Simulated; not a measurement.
# Which axis? Three views of SrI₂

SrI₂ in the orthorhombic space group Pnma; a = 12.214 Å, b = 4.885 Å and c = 8.336 Å. Cell and atoms were relaxed with PBEsol.

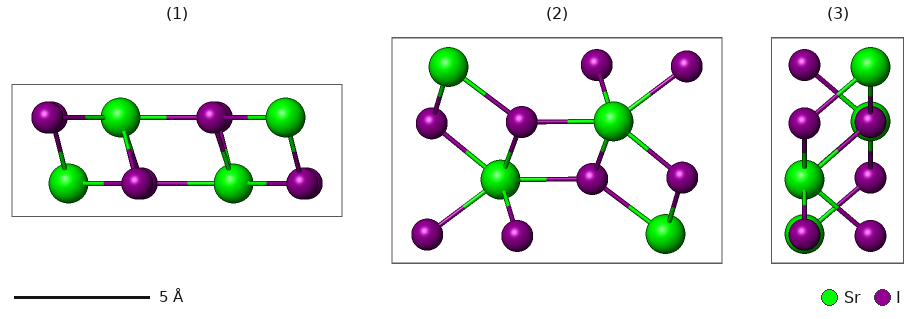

**Panel (1) looks down which axis?** Down c: its outline is spanned by a and b (12.21 by 4.89 Å), which the scale bar confirms.

**Panel (2) looks down which axis?** Down b: its outline is spanned by a and c (12.21 by 8.34 Å), which the scale bar confirms.

**Panel (3) looks down which axis?** Down a: its outline is spanned by b and c (4.89 by 8.34 Å), which the scale bar confirms.

The structure is taken as given: this run doesn't tell whether it is the form that the compound takes at room conditions.

Measured cost: 65 s on 4 threads of Arm Neoverse V1, shared host (cell relaxation, PBEsol, SrI2, 12 atoms, k-mesh 3×6×3, cutoff 420 eV).
